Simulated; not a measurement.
## Single-point calculation, with input and output: Lu

The run: single-point calculation of Lu (R-3m, 3 atoms in the cell). Method and program: DFT, PBE, PAW with the program's default frozen-core files, scalar-relativistic, spin-polarised.

The structure derives from a Materials Project entry. It belongs to a series of runs on one base structure; here: total moment held at 0 μB, PAW files. Figures and captions count atoms from 1; the log counts them from 0 in places.

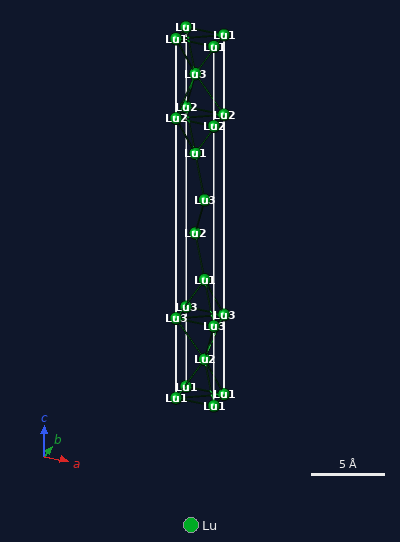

Fig. 1: The structure (ball-and-stick view of the cell 3 times as large as that of the calculation, set on its symmetry axes, seen slightly off an axis; atoms are numbered from 1 in the order of the input). An atom can appear more than once, as a periodic image. Near neighbours in the periodic cell (some may lie outside the picture): Lu has 12 Lu at 3.45 to 3.48 Å.

### Input file
```yaml
crystal:
  lattice:
    - [1.7407333994, 1.0050128967, 8.4851473122]
    - [-1.7407333994, 1.0050128967, 8.4851473122]
    - [0.0, -2.0100257934, 8.4851473122]
  atoms:
    - { symbol: Lu, position: [0.0, 0.0, 0.0] }
    - { symbol: Lu, position: [0.77830861, 0.77830861, 0.77830861] }
    - { symbol: Lu, position: [0.22169139, 0.22169139, 0.22169139] }
magnetization:
  spin_polarized: true
  initial_magnetization: 0.0
  spin_locking: { lock_magnetization: hard }
kpoints:
  mp_grid: { grid: [10, 10, 10] }
scf:
  occupations: { method: fermi_dirac, width: 0.05 }
  lower_state_search: "off"
hamiltonian:
  xc: pbe
  pseudopotentials: { kind: paw }
output:
  forces: true
  stress: true
  eigenvalues: true
```

Launched with:
```bash
dft run input.yaml --threads 2 --pin off --max-ram 6144MiB --backend cpu --events-out ev --progress --plain --runs-dir out
```

### The program's output
```
Warning: output.stress: scf.convergence.dr2_threshold = 1e-7 eV (the SCF's general default) is looser than the 3e-10 eV advised for a printed stress (1e-10 eV for each atom of the cell: 3). What an SCF threshold leaves in a stress goes as its square root, and in the free energy as the threshold itself, and one threshold admits the most on a small cell: of the crystals measured, under no hybrid functional and no lock of the moments, on runs that ended without the residual-converged pass, on stresses that held no estimate of that error, the worst erred by over 100 MPa in a component at 1e-7 eV an atom and by under 5 at 1e-10. Set scf.convergence.dr2_threshold to 3e-10 eV or tighter. The threshold is an SCF's pass mark: one that does not reach it within its budget of iterations ends unconverged, or closes short of it on a stop that the run arms, and scf.convergence.dr2_threshold's page says what that costs each kind of run
basis.fft_grid_basis auto: the FFT boxes are laid along the combinations [[1, 0, -1], [0, 1, -1], [0, 0, 1]] of the cell's own vectors, 3.481, 3.481 and 8.720 Å long. The dense box has 24×24×60 points. Along the cell's own vectors, as sized, it would have 60×60×60, 6.25 times as many. Of the 12 symmetry operations that the crystal satisfies within crystal.symmetry.tolerance (time reversal apart; of a slab, those that keep its plane) the dense box along the cell's own vectors carries 12, and the one as laid loses 8 of those. basis.fft_grid_basis: typed keeps the cell's own vectors: state it where this run's energies or levels are differenced outside the engine with another run's, or held beside a run that keeps those vectors.
Engine: dft, x86_64-unknown-linux-gnu
Pseudopotentials: kind: paw
Pseudopotential: Lu, paw, valence charge 25, recommended cutoff 420 eV (normal), Lu.paw
Functional definition: PBE
  parameter kappa = 0.804
  parameter beta = 0.06672455060314922
  exchange = pbe_x(kappa = kappa, mu = beta*pi^2/3)
  correlation = pbe_c(beta = beta)
Crystal: 3 atoms, lattice volume = 89.067 Å³
Basis set: ecut = 420 eV, 1733 PW (Γ), FFT grids on a1−a3, a2−a3, a3, exchange–correlation on 48×48×120 points (8 copies of the dense FFT grid, shifted against one another)
Bands: 45, of which v1, the nominal top of the filled ones, is band 38 counted from 1 (37 counted from 0)
Symmetry: 12 space group operations
Space group: R-3m (ITA 166), of the structure as read, at distance tolerance 4.5e-5 Å
k-points: 116 of 1000
Non-local potential: Lu, projectors of the file, l = 0: 3, l = 1: 2, l = 2: 2, l = 3: 3
PAW form: soft (Blöchl's): semilocal exchange-correlation on the pseudo side does not see the compensation charge
PAW one-centre angular grid: Lu, 590 points (default); XC on 64 Gauss nodes
Initial density: superposition of atomic densities (chi_scale 0.1, normalization cell)
Initial wavefunctions: pseudopotential atomic-orbital guess
Functional: x = pbe(κ = 0.804, μ = 0.2195149727645171), c = pbe(β = 0.06672455060314922)
iter 1 solved again at ethr=6.50e-4 eV; its pass at ethr=3.10e-3 eV (dr2=4.88e-1 eV) is discarded
SCF iter   1: F=—  HF=-44197.341000 eV  |F-HF|=—  |Δ(HF+E_count)|=         —  Δρ=8.87e-3 (↑8.87e-3 ↓8.87e-3)  dr2=4.91e-1  dr2_m=0.00e0  M=0.000 μB ∫|m|=0.000 μB  β_m=0.30  ethr=6.50e-4  ⟨swp⟩=2.0  Hψ=30604  notcnv=0
preconditioner: auto → Kerker (q_TF=auto, 2.651 Å⁻¹)  [metal: Δε(μ)=0.001 eV  Ē_g=11.768 eV  σ=0.050 eV  W_gap=0.01  n_scr=30 (ndim 8)  ℏωp=32.7 eV  f_vac=0.000  D(μ)=5.35/eV (n_scr^D=50)]
spin=Collinear: Kerker preconditioning applied to the charge; magnetization (m = ρ↑ − ρ↓) channel mixes plain (no charge-response kernel on spin).
SCF iter   2: F=—  HF=-44197.296551 eV  |F-HF|=—  |Δ(HF+E_count)|=   4.44e-2  Δρ=6.94e-3 (↑6.94e-3 ↓6.94e-3)  dr2=2.96e-1  dr2_m=0.00e0  M=0.000 μB ∫|m|=0.000 μB  β_m=0.65  ethr=6.50e-4  ⟨swp⟩=2.8  Hψ=7478  notcnv=0
SCF iter   3: F=—  HF=-44197.270675 eV  |F-HF|=—  |Δ(HF+E_count)|=   2.59e-2  Δρ=3.31e-3 (↑3.31e-3 ↓3.31e-3)  dr2=5.90e-2  dr2_m=0.00e0  M=0.000 μB ∫|m|=0.000 μB  β_m=0.53  ethr=3.95e-4  ⟨swp⟩=3.4  Hψ=10586  notcnv=0  defer=88
SCF iter   4: F=—  HF=-44197.240856 eV  |F-HF|=—  |Δ(HF+E_count)|=   2.98e-2  Δρ=1.89e-3 (↑1.89e-3 ↓1.89e-3)  dr2=1.11e-2  dr2_m=0.00e0  M=0.000 μB ∫|m|=0.000 μB  β_m=0.77  ethr=7.86e-5  ⟨swp⟩=4.5  Hψ=13574  notcnv=0  defer=88
SCF iter   5: F=—  HF=-44197.244756 eV  |F-HF|=—  |Δ(HF+E_count)|=   3.90e-3  Δρ=6.42e-4 (↑6.42e-4 ↓6.42e-4)  dr2=2.42e-3  dr2_m=0.00e0  M=0.000 μB ∫|m|=0.000 μB  β_m=0.83  ethr=1.48e-5  ⟨swp⟩=2.9  Hψ=12568  notcnv=0  defer=87
SCF iter   6: F=—  HF=-44197.242920 eV  |F-HF|=—  |Δ(HF+E_count)|=   1.84e-3  Δρ=1.28e-4 (↑1.28e-4 ↓1.28e-4)  dr2=5.15e-5  dr2_m=0.00e0  M=0.000 μB ∫|m|=0.000 μB  β_m=0.89  ethr=3.23e-6  ⟨swp⟩=3.2  Hψ=13125  notcnv=0  defer=87
SCF iter   7: F=—  HF=-44197.242972 eV  |F-HF|=—  |Δ(HF+E_count)|=   5.18e-5  Δρ=1.12e-4 (↑1.12e-4 ↓1.12e-4)  dr2=4.66e-5  dr2_m=0.00e0  M=0.000 μB ∫|m|=0.000 μB  β_m=0.89  ethr=6.86e-8  ⟨swp⟩=3.0  Hψ=12868  notcnv=0  defer=87
SCF iter   8: F=—  HF=-44197.242923 eV  |F-HF|=—  |Δ(HF+E_count)|=   4.92e-5  Δρ=4.29e-5 (↑4.29e-5 ↓4.29e-5)  dr2=4.92e-6  dr2_m=0.00e0  M=0.000 μB ∫|m|=0.000 μB  β_m=0.94  ethr=6.21e-8  ⟨swp⟩=3.0  Hψ=10543  notcnv=0  defer=87
SCF iter   9: F=—  HF=-44197.242922 eV  |F-HF|=—  |Δ(HF+E_count)|=   2.40e-7  Δρ=7.24e-6 (↑7.24e-6 ↓7.24e-6)  dr2=1.60e-7  dr2_m=0.00e0  M=0.000 μB ∫|m|=0.000 μB  β_m=0.97  ethr=6.56e-9  ⟨swp⟩=2.0  Hψ=8939  notcnv=0  defer=87
SCF iter  10: F=-44197.242922 eV  HF=-44197.242922 eV  |F-HF|=8.19e-9  |Δ(HF+E_count)|=   2.73e-9  Δρ=1.99e-6 (↑1.99e-6 ↓1.99e-6)  dr2=1.73e-8  dr2_m=0.00e0  M=0.000 μB ∫|m|=0.000 μB  ethr=1.33e-10  ⟨swp⟩=11.8  Hψ=30825  notcnv=0
SCF 1 converged in 10 iterations: F = -44197.242922 eV  dr2 = 1.73e-8
  greatest PAW one-centre occupation: 0.998 electrons in one spin orbital (limit 2), on the Lu atom at site 2 (counted from 0), in its partial waves of l = 0
```

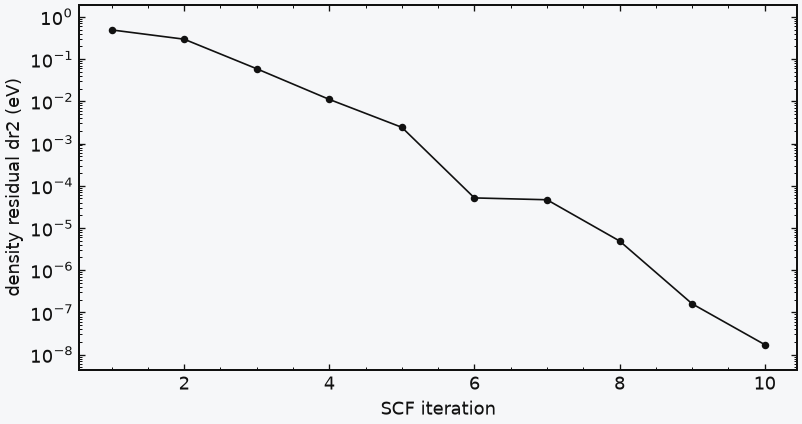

Fig. 2: Convergence of the self-consistent field: density residual dr2 against the SCF iteration. The residual falls at every step.

```
SCF converged after 10 iterations
Stability checked in part: among states of this total moment the steps that led to this state did not find it unstable. No probe was made; neither looks for a lower state of another moment (fixed_total_moment; see scf.lower_state_search)
Magnetization: 0.0000 μB (37.5000 up, 37.5000 down)
Absolute magnetization: 0.0000 μB (∫|ρ↑−ρ↓|)
Spin contamination: 0.0000 ħ² per cell (⟨S²⟩ above its minimum at these occupations)
Per-site moments (μB) at R_I (Å): [(0.0, 1.43586568662427), (0.0, 1.4222463076658611), (0.0, 1.4222463076658611)]
Free energy (F): -44197.242922 eV
Harris-Foulkes:  -44197.242922 eV  (|F-HF|=8.19e-9)
Internal energy: -44197.198772 eV  (E = F + TS)
E sigma→0 (E₀):  -44197.220847 eV
Entropy (-TS):   -0.044150 eV (-14.717 meV/atom)
Fermi energy:    13.451478 (↑ 13.451478, ↓ 13.451478) eV
--- Per-component energies (eV) ---
  E_band       = -35.748181
  E_kinetic    = 1252.000397
  E_local      = -20322.808347  (includes V_loc(G=0)·N_el)
  E_nonlocal   = 1729.955323
  E_hartree    = 8510.098367
  E_xc         = -652.571085
  E_vxc        = -772.190535  (∫ρ·V_xc dr)
  E_paw        = -22122.822199  (= ΣΔE_a)
  E_vpaw       = 1057.108147  (= ΣTr[D̂ρ^β])
  E_aug_tail   = 0.000107  (compensation charges beyond the density's cutoff)
  E_ewald      = -12591.051335
  E_smearing   = -0.044150  (= −TS)
  E_closure    = 0.000000  (closes the sum)
  Σ components = -44197.242922   (vs F -44197.242922, Δ=0.00e0)
--- Forces (eV/Å), atoms counted from 1 ---
  atom   1  Lu    -0.00000000     0.00000000     0.00000000
  atom   2  Lu     0.00000000     0.00000000    -0.00415780
  atom   3  Lu     0.00000000    -0.00000000     0.00415780
  max |Σ_I F_I| component: 7.89e-31 eV/Å
--- Stress (GPa, compression-positive) ---
       -0.556245       0.000000       0.000000
        0.000000      -0.556245       0.000000
        0.000000       0.000000      -2.007131
  P = ⅓ Tr σ = -1.0399 GPa (-10.399 kbar)
--- Band table (eV; the first three rows and the last of 232) ---
  k-point 0 ↑: bands = ["-42.7875", "-42.7401", "-42.7270", "-13.5803", "-13.5646", "-13.3003", "-13.3003", "-13.2571", "-13.2571", "-13.2159", "-13.2159", "-13.2152", "7.4446", "8.3947", "8.4235", "8.4423", "8.4423", "8.4504", "8.4518", "8.4569", "8.4569", "8.4866", "8.4908", "8.4908", "8.4979", "8.4996", "8.5057", "8.5057", "8.5220", "8.5220", "8.5423", "8.5423", "8.5555", "8.5572", "9.8844", "9.9184", "13.9438", "14.0450", "15.5276", "15.5276", "15.7181", "15.7476", "15.7476", "16.1041", "16.1041"]
  k-point 1 ↑: bands = ["-42.7856", "-42.7383", "-42.7257", "-13.5816", "-13.5527", "-13.3302", "-13.3092", "-13.2852", "-13.2664", "-13.2509", "-13.2216", "-13.2207", "7.6868", "8.4001", "8.4261", "8.4411", "8.4448", "8.4520", "8.4563", "8.4570", "8.4577", "8.4887", "8.4891", "8.4894", "8.4957", "8.4997", "8.5031", "8.5068", "8.5192", "8.5217", "8.5373", "8.5407", "8.5490", "8.5508", "10.0008", "10.2430", "13.8205", "13.9601", "15.2147", "15.2860", "15.7173", "15.9170", "15.9613", "16.0377", "16.2773"]
  k-point 2 ↑: bands = ["-42.7809", "-42.7334", "-42.7222", "-13.5765", "-13.5447", "-13.4062", "-13.3465", "-13.3373", "-13.3322", "-13.2903", "-13.2370", "-13.2370", "8.3679", "8.4148", "8.4302", "8.4417", "8.4455", "8.4505", "8.4590", "8.4677", "8.4737", "8.4740", "8.4856", "8.4923", "8.4977", "8.4982", "8.5083", "8.5095", "8.5167", "8.5200", "8.5267", "8.5292", "8.5326", "8.5456", "10.4488", "10.9482", "13.5678", "13.7307", "14.4991", "14.7623", "15.5093", "16.0185", "16.1153", "16.4959", "16.5605"]
  k-point 115 ↓: bands = ["-42.7870", "-42.7420", "-42.7256", "-13.6851", "-13.3567", "-13.3186", "-13.3043", "-13.3043", "-13.2469", "-13.2469", "-13.2221", "-13.2221", "8.1684", "8.1818", "8.3954", "8.4215", "8.4408", "8.4408", "8.4503", "8.4612", "8.4612", "8.4620", "8.4727", "8.4892", "8.4892", "8.4987", "8.4987", "8.4996", "8.5058", "8.5341", "8.5341", "8.5360", "8.5360", "8.5555", "8.5572", "10.9277", "13.7690", "14.9736", "15.0502", "15.5411", "15.5411", "15.7768", "15.7769", "16.0025", "16.0025"]
```

### Key numbers

| quantity | value |
| --- | --- |
| outcome | converged |
| space group (tolerance 0.01 Å) | R-3m (166) |
| electrons treated | 75 |
| free energy | −44197.2429 eV |
| Fermi energy | 13.451 eV |
| net moment of the cell | 0.00 μB |
| integrated absolute moment | 0.00 μB |
| pressure | −1.04 GPa |
| largest force (length of the vector) | 0.004 eV/Å |
| hardware | 2 threads of Intel Xeon (Granite Rapids), 16 GiB of memory available, shared host |
| wall time | 9.3 s (CPU time 18 s) |
| peak memory | 0.8 GiB |

### Remarks

Warnings of the run: the SCF threshold is looser than advised for the printed stress.
